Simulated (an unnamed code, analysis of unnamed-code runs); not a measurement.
# K2TiF6 (P-3m1):Al_Ti (−1), core-level shifts

Aim: core-level binding energies of the atoms next to Al_Ti in K2TiF6 (P-3m1), against far atoms. Model: a cell of 54 host atoms with 1 Ti taken out and 1 Al put in, relaxed beforehand.

Calculated with the unnamed code; plane-wave PAW DFT, r2SCAN; single point of a charged defect supercell with a full core hole on one atom; PAW set soft_1.

## 1. Starting point

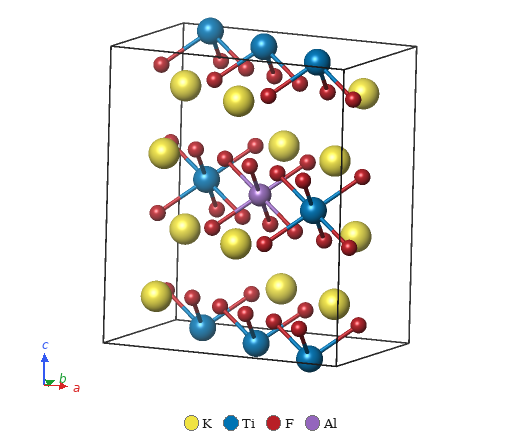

The starting structure, seen slightly off an axis (potassium yellow, titanium blue, fluorine red, aluminium purple). Some periodic images of atoms are drawn too.

The cell holds 54 atoms: 12 K, 5 Ti, 36 F and 1 Al. Its edges and angles: a = 9.876 Å, b = 9.876 Å, c = 9.207 Å, α = 90.0°, β = 90.0°, γ = 120.0°. It derives from K2TiF6 (space group P-3m1). Nearest the centre at fractional (0.333, 0.667, 0.500): Al35 at 0.01 Å, F49 at 1.82 Å, F47 at 1.82 Å, F53 at 1.82 Å, F14 at 1.83 Å, F16 at 1.83 Å, F11 at 1.83 Å, K32 at 3.38 Å. The cell carries charge −1.

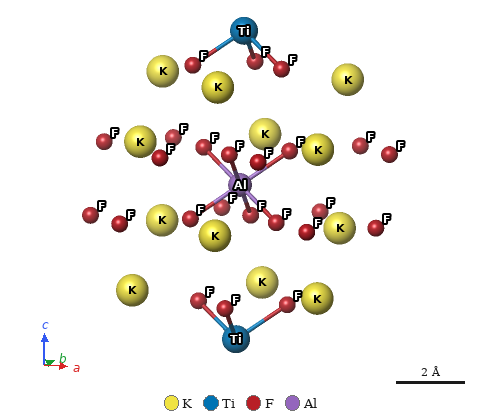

The atoms within 5 Å of the centre.

The cell's shortest repeat is 9.2 Å.

## 2. A core hole on one atom

The cell is charged (−1), so each hole is a run of its own, at one more unit of charge.

File core.qm1.K_a/input.yaml:

```yaml
crystal:
  lattice:
    - [8.55307385, 4.93811949, 0.0]
    - [-8.55307385, 4.93811949, 0.0]
    - [0.0, 0.0, 9.20712616]
  atoms:
    - { symbol: K, position: [0.01630689257, 0.66661442758, 0.35899989002] }
    - { symbol: K, position: [0.33337184191, 0.34945312737, 0.35903554488] }
    - { symbol: K, position: [0.65036269496, -0.01638620958, 0.35909333772] }
    - { symbol: K, position: [0.00306806694, 0.3362819905, 0.15705920044] }
    - { symbol: K, position: [0.33337568749, -0.0031813125, 0.15705704537] }
    - { symbol: K_a, position: [0.66365309901, 0.66645724164, 0.15706784958] }
    - { symbol: Ti, position: [9.438606e-05, -5.762521e-05, -0.00091922739] }
    - { symbol: Ti, position: [0.33338724875, 0.66660024899, -0.00118087548] }
    - { symbol: Ti, position: [0.66663661516, 0.33310220047, -0.0008705219] }
    - { symbol: F, position: [0.1580769656, 0.00092732682, 0.38583164819] }
    - { symbol: F, position: [0.48680136213, 0.6666189884, 0.38868124055] }
    - { symbol: F, position: [0.82381594985, 0.33262064002, 0.38607989728] }
    - { symbol: F, position: [-0.00086884342, 0.15678505288, 0.38573383663] }
    - { symbol: F, position: [0.33325604202, 0.8198578008, 0.38869681709] }
    - { symbol: F, position: [0.6672105412, 0.49083041766, 0.38587238769] }
    - { symbol: F, position: [0.17999539145, 0.51306400915, 0.38871409396] }
    - { symbol: F, position: [0.50894144631, 0.17610666105, 0.38594354689] }
    - { symbol: F, position: [0.84329663979, 0.84187208129, 0.38570032599] }
    - { symbol: F, position: [0.15722480738, 0.15768843858, 0.11265250746] }
    - { symbol: F, position: [0.49168219919, 0.82498922253, 0.11065789034] }
    - { symbol: F, position: [0.82420542487, 0.49040282807, 0.11277994591] }
    - { symbol: F, position: [0.17501149108, 0.66645090795, 0.11074089276] }
    - { symbol: F, position: [0.50930124767, 0.33325457414, 0.11277732444] }
    - { symbol: F, position: [0.84241395629, -0.0007277925, 0.112796438] }
    - { symbol: F, position: [0.0008360421, 0.84284142113, 0.11267517349] }
    - { symbol: F, position: [0.33351869128, 0.50830167257, 0.11061049252] }
    - { symbol: F, position: [0.66643265004, 0.17561782818, 0.1128288118] }
    - { symbol: K, position: [0.00296961026, 0.66657806505, 0.8410758754] }
    - { symbol: K, position: [0.33341682775, 0.33630949727, 0.84084527666] }
    - { symbol: K, position: [0.66386477349, -0.00318616904, 0.8408685128] }
    - { symbol: K, position: [0.01626000539, 0.34954334059, 0.63883734577] }
    - { symbol: K, position: [0.33327777233, -0.01650446559, 0.63902010668] }
    - { symbol: K, position: [0.65044283425, 0.66651927031, 0.63877642582] }
    - { symbol: Ti, position: [8.864256e-05, -0.00012753301, 0.49892550024] }
    - { symbol: Al, position: [0.33334887705, 0.66651353054, 0.49888087793] }
    - { symbol: Ti, position: [0.666611106, 0.33318118267, 0.49916168085] }
    - { symbol: F, position: [0.15734168028, -0.00024641136, 0.88532642125] }
    - { symbol: F, position: [0.49177329455, 0.66673405235, 0.88693453757] }
    - { symbol: F, position: [0.82435538031, 0.33372471315, 0.88548763633] }
    - { symbol: F, position: [0.00016062342, 0.15741002706, 0.88545270764] }
    - { symbol: F, position: [0.33319476972, 0.82486907038, 0.88701741871] }
    - { symbol: F, position: [0.66603493496, 0.49030176031, 0.8855993323] }
    - { symbol: F, position: [0.17510729609, 0.50824265994, 0.88695656041] }
    - { symbol: F, position: [0.509586268, 0.17541275696, 0.88544973726] }
    - { symbol: F, position: [0.84251463153, 0.84258044275, 0.88549250999] }
    - { symbol: F, position: [0.1576088939, 0.15702048938, 0.61221577424] }
    - { symbol: F, position: [0.48671233268, 0.8199587111, 0.60904661827] }
    - { symbol: F, position: [0.82345840165, 0.49112926856, 0.61237606649] }
    - { symbol: F, position: [0.17988292079, 0.66639481975, 0.60905478288] }
    - { symbol: F, position: [0.50870516811, 0.33227642324, 0.61230226938] }
    - { symbol: F, position: [0.84280163056, 0.00031850366, 0.61195892358] }
    - { symbol: F, position: [-0.00042066438, 0.84225830641, 0.61221966204] }
    - { symbol: F, position: [0.33348406651, 0.51317837538, 0.60904777722] }
    - { symbol: F, position: [0.66753454336, 0.17622740222, 0.6123385175] }
basis:
  ecutwfc: 500
  xc_grid: 2
hamiltonian:
  xc: r2scan
  pseudopotentials: { kind: paw, core_hole: { K_a: "2p" }, paw: { folder: soft_1 } }
kpoints:
  mp_grid: { grid: [1, 1, 1] }
magnetization:
  spin_polarized: true
  initial_magnetization: 0
  spin_locking: { lock_magnetization: hard }
scf:
  occupations: { method: fermi_dirac, width: 0.01 }
  max_iter: 60
output: {}
```

Run with:

```console
$ dft run input.yaml --threads 4 --pin off --max-ram 11304MiB --backend cpu --events-out ev --progress --plain --runs-dir out
```

Numbers of over 12 decimals in the logs are rounded to 6 here.

What it wrote:

```text
[... repeated set-up lines and file paths are left out, and long positions are rounded to six places ...]
Engine: dft, aarch64-unknown-linux-gnu
Pseudopotentials: kind: paw
Pseudopotential: K, paw, valence charge 9, recommended cutoff 500 eV (meta_gga), soft_1/K.paw
Pseudopotential: K_a, paw, valence charge 10, recommended cutoff 500 eV (meta_gga), soft_1/K.paw, 2p core hole on 1 atom (core spin parallel to the valence's): core energy change +446.002172 eV an atom, in the total energy; [...]
Pseudopotential: Ti, paw, valence charge 12, recommended cutoff 500 eV (meta_gga), soft_1/Ti.paw
Pseudopotential: F, paw, valence charge 7, recommended cutoff 500 eV (meta_gga), soft_1/F.paw
Pseudopotential: Al, paw, valence charge 3, recommended cutoff 500 eV (meta_gga), soft_1/Al.paw
Several datasets of one element share the cell: K, K_a
Functional definition: r2SCAN
  parameter k0 = 0.174
  parameter k1 = 0.065
  parameter a1 = 4.9479
  exchange = r2scan_x(k0 = k0, k1 = k1, a1 = a1)
  correlation = r2scan_c
Crystal: 54 atoms, lattice volume = 777.746 Å³
Basis set: ecut = 500 eV, 19761 PW (Γ), exchange–correlation on 150×150×144 points (8 copies of the dense FFT grid, shifted against one another)
Bands: 266, of which v1, the nominal top of the filled ones, is band 212 counted from 1 (211 counted from 0)
Symmetry: 1 space group operations
Space group: P1 (ITA 1), of the structure as read, at distance tolerance 9.2e-5 Å
k-points: 1
Non-local potential: K, projectors of the file, l = 0: 3, l = 1: 2, l = 2: 2
Non-local potential: K_a, projectors of the file, l = 0: 3, l = 1: 2, l = 2: 2
Non-local potential: Ti, projectors of the file, l = 0: 3, l = 1: 2, l = 2: 3, l = 3: 1
Non-local potential: F, projectors of the file, l = 0: 2, l = 1: 2, l = 2: 1
Non-local potential: Al, projectors of the file, l = 0: 2, l = 1: 2, l = 2: 1
PAW form: soft (Blöchl's): semilocal exchange-correlation on the pseudo side does not see the compensation charge
PAW frozen core: K, regenerated for the run's functional (the file was generated under x = pbe(κ = 0.804, μ = 0.219515), c = pbe(β = 0.066725))
PAW frozen core: K_a, regenerated for the run's functional (the file was generated under x = pbe(κ = 0.804, μ = 0.219515), c = pbe(β = 0.066725))
PAW frozen core: Ti, regenerated for the run's functional (the file was generated under x = pbe(κ = 0.804, μ = 0.219515), c = pbe(β = 0.066725))
PAW frozen core: F, regenerated for the run's functional (the file was generated under x = pbe(κ = 0.804, μ = 0.219515), c = pbe(β = 0.066725))
PAW frozen core: Al, regenerated for the run's functional (the file was generated under x = pbe(κ = 0.804, μ = 0.219515), c = pbe(β = 0.066725))
PAW one-centre angular grid: K, 302 points (default); XC on 160 Gauss nodes
PAW one-centre angular grid: K_a, 302 points (default); XC on its mesh's 2571 points in the sphere
PAW one-centre angular grid: Ti, 590 points (default); XC on 160 Gauss nodes
PAW one-centre angular grid: F, 302 points (default); XC on 160 Gauss nodes
PAW one-centre angular grid: Al, 302 points (default); XC on 160 Gauss nodes
Initial density: superposition of atomic densities (chi_scale 0.1, normalization cell, long waves kept (reshape's long-wave potential 0.11 eV rms))
Initial wavefunctions: pseudopotential atomic-orbital guess
Functional: x = r2scan, c = r2scan; τ floored in thin density (d = 2e-4 eV/Å³)
SCF iter   1: F=—  HF=-60540.131538 eV  |F-HF|=—  |Δ(HF+E_count)|=         —  Δρ=5.32e-2 (↑5.32e-2 ↓5.32e-2)  dr2=8.91e1  dr2_τ=5.11e-1  dr2_m=1.22e-9  M=0.000 μB ∫|m|=0.000 μB  β_m=0.30  ethr=3.10e-3  ⟨swp⟩=7.0  Hψ=2228  notcnv=0  defer=46
preconditioner: auto → Resta (q_TF=auto, 2.466 Å⁻¹)  ε∞=4.1  [insulator: Δε(μ)=1.822 eV  Ē_g=14.159 eV  σ=0.010 eV  W_gap=1.00  n_scr=198 (ndim 8)  ℏωp=25.1 eV  f_vac=0.001  D(μ)=0.00/eV (n_scr^D=0)  ε∞_Penn≈4.1]
spin=Collinear: Resta preconditioning applied to the charge; magnetization (m = ρ↑ − ρ↓) channel mixes plain (no charge-response kernel on spin).
SCF iter   2: F=—  HF=-60522.335790 eV  |F-HF|=—  |Δ(HF+E_count)|=    1.78e1  Δρ=2.15e-2 (↑2.15e-2 ↓2.13e-2)  dr2=2.30e1  dr2_τ=3.12e-1  dr2_m=1.43e-3  M=0.000 μB ∫|m|=0.056 μB  β_m=0.37  ethr=3.10e-3  ⟨swp⟩=2.5  Hψ=1023  notcnv=0  defer=98
SCF iter   3: F=—  HF=-60516.867299 eV  |F-HF|=—  |Δ(HF+E_count)|=    5.47e0  Δρ=1.18e-2 (↑1.18e-2 ↓1.18e-2)  dr2=8.62e0  dr2_τ=4.78e-2  dr2_m=4.15e-4  M=0.000 μB ∫|m|=0.049 μB  β_m=0.56  ethr=3.10e-3  ⟨swp⟩=4.0  Hψ=1541  notcnv=0  defer=71
SCF iter   4: F=—  HF=-60513.765958 eV  |F-HF|=—  |Δ(HF+E_count)|=    3.10e0  Δρ=4.51e-3 (↑4.51e-3 ↓4.49e-3)  dr2=7.66e-1  dr2_τ=1.27e-2  dr2_m=9.92e-6  M=0.000 μB ∫|m|=0.065 μB  β_m=0.72  ethr=2.03e-3  ⟨swp⟩=3.5  Hψ=948  notcnv=0  defer=71
SCF iter   5: F=—  HF=-60513.672736 eV  |F-HF|=—  |Δ(HF+E_count)|=   9.32e-2  Δρ=2.28e-3 (↑2.27e-3 ↓2.28e-3)  dr2=1.32e-1  dr2_τ=3.21e-3  dr2_m=3.32e-6  M=0.000 μB ∫|m|=0.056 μB  β_m=0.72  ethr=1.81e-4  ⟨swp⟩=2.0  Hψ=972  notcnv=0  defer=78
SCF iter   6: F=—  HF=-60513.672061 eV  |F-HF|=—  |Δ(HF+E_count)|=   6.75e-4  Δρ=6.94e-4 (↑6.85e-4 ↓6.94e-4)  dr2=1.38e-2  dr2_τ=3.41e-4  dr2_m=1.36e-6  M=0.000 μB ∫|m|=0.055 μB  β_m=0.74  ethr=3.11e-5  ⟨swp⟩=2.0  Hψ=838  notcnv=0  defer=78
SCF iter   7: F=—  HF=-60513.675615 eV  |F-HF|=—  |Δ(HF+E_count)|=   3.55e-3  Δρ=3.34e-4 (↑3.34e-4 ↓3.32e-4)  dr2=3.46e-3  dr2_τ=6.57e-5  dr2_m=2.32e-7  M=0.000 μB ∫|m|=0.054 μB  β_m=0.78  ethr=3.24e-6  ⟨swp⟩=2.0  Hψ=996  notcnv=0  defer=78
SCF iter   8: F=—  HF=-60513.676102 eV  |F-HF|=—  |Δ(HF+E_count)|=   4.87e-4  Δρ=1.86e-4 (↑1.86e-4 ↓1.86e-4)  dr2=1.03e-3  dr2_τ=1.86e-5  dr2_m=1.24e-8  M=0.000 μB ∫|m|=0.054 μB  β_m=0.71  ethr=8.17e-7  ⟨swp⟩=2.0  Hψ=886  notcnv=0  defer=78
SCF iter   9: F=—  HF=-60513.675964 eV  |F-HF|=—  |Δ(HF+E_count)|=   1.38e-4  Δρ=5.50e-5 (↑5.48e-5 ↓5.50e-5)  dr2=1.12e-4  dr2_τ=1.96e-6  dr2_m=4.39e-9  M=0.000 μB ∫|m|=0.053 μB  β_m=0.73  ethr=2.43e-7  ⟨swp⟩=2.0  Hψ=820  notcnv=0  defer=78
SCF iter  10: F=—  HF=-60513.675970 eV  |F-HF|=—  |Δ(HF+E_count)|=   5.95e-6  Δρ=2.91e-5 (↑2.91e-5 ↓2.91e-5)  dr2=2.84e-5  dr2_τ=5.36e-7  dr2_m=1.17e-9  M=0.000 μB ∫|m|=0.053 μB  β_m=0.75  ethr=2.63e-8  ⟨swp⟩=2.0  Hψ=812  notcnv=0  defer=78
SCF iter  11: F=—  HF=-60513.677680 eV  |F-HF|=—  |Δ(HF+E_count)|=   1.71e-3  Δρ=8.82e-6 (↑8.75e-6 ↓8.82e-6)  dr2=3.32e-6  dr2_τ=4.55e-8  dr2_m=1.73e-10  M=0.000 μB ∫|m|=0.053 μB  β_m=0.80  ethr=6.69e-9  ⟨swp⟩=2.0  Hψ=866  notcnv=0  defer=78
SCF iter  12: F=—  HF=-60513.677680 eV  |F-HF|=—  |Δ(HF+E_count)|=   7.62e-8  Δρ=4.14e-6 (↑4.14e-6 ↓4.13e-6)  dr2=5.29e-7  dr2_τ=7.88e-9  dr2_m=1.88e-11  M=0.000 μB ∫|m|=0.053 μB  β_m=0.79  ethr=7.82e-10  ⟨swp⟩=2.0  Hψ=868  notcnv=0  defer=78
SCF iter  13: F=—  HF=-60513.677680 eV  |F-HF|=—  |Δ(HF+E_count)|=   6.53e-8  Δρ=1.80e-6 (↑1.80e-6 ↓1.79e-6)  dr2=1.06e-7  dr2_τ=1.55e-9  dr2_m=4.97e-12  M=0.000 μB ∫|m|=0.053 μB  β_m=0.81  ethr=2.36e-11  ⟨swp⟩=3.0  Hψ=1180  notcnv=0
SCF iter  14: F=-60513.677680 eV  HF=-60513.677680 eV  |F-HF|=1.07e-8  |Δ(HF+E_count)|=   2.90e-9  Δρ=8.34e-7 (↑8.29e-7 ↓8.34e-7)  dr2=2.01e-8  dr2_τ=3.01e-10  dr2_m=4.45e-13  M=0.000 μB ∫|m|=0.053 μB  ethr=2.36e-11  ⟨swp⟩=2.0  Hψ=956  notcnv=0
SCF 1 converged in 14 iterations: F = -60513.677680 eV  dr2 = 2.01e-8
  greatest PAW one-centre occupation: 1.000 electrons in one spin orbital (limit 2), on the Ti atom at site 7 (counted from 0), in its partial waves of l = 0
SCF converged after 14 iterations
Stability checked in part: among states of this total moment the steps that led to this state did not find it unstable. No probe was made; neither looks for a lower state of another moment (fixed_total_moment; see scf.lower_state_search)
Magnetization: 0.0000 μB (212.0000 up, 212.0000 down)
Absolute magnetization: 0.0544 μB (∫|ρ↑−ρ↓|, with the PAW one-centre terms)
Spin contamination: 0.0003 ħ² per cell (⟨S²⟩ above its minimum at these occupations)
Per-site moments (μB) at R_I (Å): [(2.3566651994004013e-6, 1.124117), (5.313875999210975e-6, 1.124236), (5.3043700443046224e-6, 1.124224), [... 51 left out ...]
Free energy (F): -60513.677680 eV
Harris-Foulkes:  -60513.677680 eV  (|F-HF|=1.07e-8)
Internal energy: -60513.677680 eV  (E = F + TS)
E sigma→0 (E₀):  -60513.677680 eV
Fermi energy:    4.333984 (↑ 4.333602, ↓ 4.334400) eV
--- Per-component energies (eV) ---
  E_band       = -4217.838843
  E_kinetic    = 11680.820803
  E_local      = -35615.717468  (includes V_loc(G=0)·N_el)
  E_nonlocal   = 3573.835096
  E_hartree    = 13381.126196
  E_xc         = -4985.752074
  E_vxc        = -7163.888044  (∫ρ·V_xc dr)
  E_paw        = -22588.868340  (= ΣΔE_a)
  E_vpaw       = -3947.429765  (= ΣTr[D̂ρ^β])
  E_aug_tail   = 0.010078  (compensation charges beyond the density's cutoff)
  E_vtau       = 492.269325  (kinetic-family band-sum trace: ∫τ·v_τ [+ j·A + Jᵃ·Aᵃ] dr)
  E_ewald      = -26400.518616
  E_core_change = 441.386643  (= ΣΔE_core)
  E_smearing   = -0.000000  (= −TS)
  E_closure    = -0.000000  (closes the sum)
  Σ components = -60513.677680   (vs F -60513.677680, Δ=0.00e0)
```

The job ended after 33 s (4 threads of Arm Neoverse V1, shared host; peak memory 2 GiB; 2.1 min of CPU time).

## 3. The other atoms

The same input with the label on another atom. Differences of total energies between atoms of one element are shifts of the binding energy; the hole's own image term cancels, but its interaction with the images of the charged defect depends on where it sits, and is left in.

| atom | shell | distance (Å) | shift from the farthest atom (eV) | time |
| --- | --- | --- | --- | --- |
| F49 | 1s | 1.82 | -0.73 | 30 s |
| F43 | 1s | 3.89 | -0.00 | 31 s |
| F23 | 1s | 5.68 | +0.00 | 31 s |
| K32 | 2p | 3.38 | -0.21 | 32 s |
| K30 | 2p | 4.53 | -0.00 | 32 s |
| K6 | 2p | 4.54 | +0.00 | 33 s |

## 4. Results

| Item | Value |
| --- | --- |
| shift of F 1s on F49, 1.8 Å from the centre | -0.73 eV |
| shift of K 2p on K32, 3.4 Å from the centre | -0.21 eV |
| shift of F 1s on F43, 3.9 Å from the centre | -0.00 eV |
| shift of K 2p on K30, 4.5 Å from the centre | -0.00 eV |

**Reading.** The largest shift is -0.73 eV, on F49: a lower binding energy, as for an atom that has gained charge or whose hole is screened by the defect's electrons. Total-energy differences hold the final-state screening. The far atom is only some ångströms off, so it stands for the bulk roughly; holes see their images. What this leaves open: sampling at the zone centre alone can move energies of charged and open-shell states by tenths of an eV or more in cells of this size; r2SCAN makes the gap too small and tends to spread out bound carriers.

[Logs are printed without paths, hosts, clocks, repeated set-up lines and the standing remarks that a program may print on its own settings, such as how far it seeks lower states.]

[Hosts, paths, dates, database ids (printed as entryN), source tags and the programs' standing remarks are cut or masked in the printed files.]

[For some hosts the program warned that the k-mesh of the response run may be too coarse for force constants and the static dielectric constant; such warnings are not shown here.]
